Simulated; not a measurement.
Single-point calculation of Li$_{4}$Se$_{2}$

- system: Li$_{4}$Se$_{2}$
- method: UKS PBE-D4/def2-TZVP

The geometry comes from this level: PBE0-D4/def2-SVP.

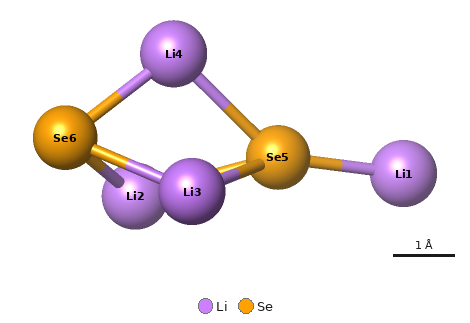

**Figure 1.** The structure (ball-and-stick view, seen at a tilt; atoms are numbered from 1 in the order of the input). Sticks mark near contacts. Bond lengths as drawn: Li–Se 2.23 to 2.49 Å.

Input file
```yaml
crystal:
  periodic: [false, false, false]
  atoms:
    - {symbol: Li, position_ang: [2.803967, 0.201773, 2.024088]}
    - {symbol: Li, position_ang: [0.050736, 0.997704, -1.368201]}
    - {symbol: Li, position_ang: [-0.320747, -1.545868, -0.642895]}
    - {symbol: Li, position_ang: [-1.490710, 0.421912, 0.736902]}
    - {symbol: Se, position_ang: [0.975835, 0.064092, 0.749973]}
    - {symbol: Se, position_ang: [-2.019081, -0.139603, -1.499868]}
basis:
  gaussian: {orbitals: def2-TZVP, initial_orbitals: start.molden}
magnetization: {spin_polarized: true, initial_magnetization: 0}
hamiltonian: {xc: pbe, dispersion: d4}
scf: {omitted_lower_state_checks: [starts]}
output: {orbitals: {seedname: orbitals}}
```

Hardware: 4 threads of Arm Neoverse N1, 77 GiB of memory available, shared host.

Launch command:
```bash
dft run in.yaml --threads 4 --pin off --events-out ev --progress --plain --max-ram 3916MiB
```

The program's output
```
Functional definition: PBE
  name "PBE"
  cite "Perdew, Burke & Ernzerhof, Phys. Rev. Lett. 77, 3865 (1996) doi:10.1103/PhysRevLett.77.3865"
  parent pbe
  parameter kappa = 0.804
  parameter beta = 0.06672455060314922
  exchange = pbe_x(kappa = kappa, mu = beta*pi^2/3)
  correlation = pbe_c(beta = beta)
these checks for a lower state are left out or cut short: starts
1290 factors; their error is unknown
mean field evaluation 1: about -131502.3163 eV, gradient 8.6e0 eV
mean field evaluation 2: about -131502.4141 eV, gradient 1.5e-1 eV
mean field evaluation 4: about -131502.3614 eV, gradient 3.8e-3 eV
mean field -131502.36144841 eV, -4832.6226477272 hartree, gradient 2.3e-5 eV, S^2 0.000000; 0 other end points of the search recorded, 0 dependent functions left out
reference -131502.36151119 eV, -4832.6226500340 hartree; 40, 40 occupied and 112, 112 virtual orbitals, 1290 factors
Total energy: -131502.47156303 eV, -4832.6266943648 hartree
Checks for a lower state left out: starts
```

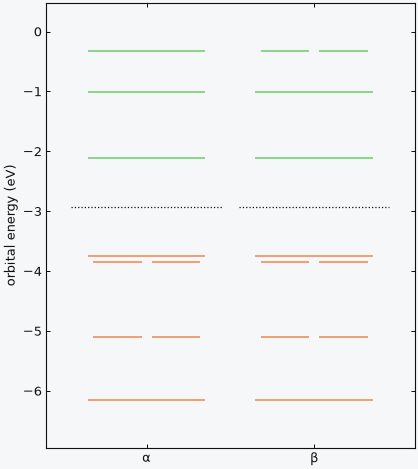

**Figure 2.** Orbital energies near the frontier for α and β spins; the dotted line parts filled from empty levels, and levels within 0.02 eV of each other stand side by side. α: highest filled −3.75 eV, lowest empty −2.11 eV, 1.64 eV apart; β: highest filled −3.75 eV, lowest empty −2.11 eV, 1.64 eV apart.

Summary

- outcome: converged
- total energy: −131502.4716 eV
- mean-field energy: −131502.3615 eV
- dispersion energy: −0.1101 eV
- SCF solution under orbital rotations: stable
- HOMO: −3.75 eV
- LUMO: −2.11 eV
- wall time: 5 s (CPU time 19 s)
- peak memory: 0.36 GiB
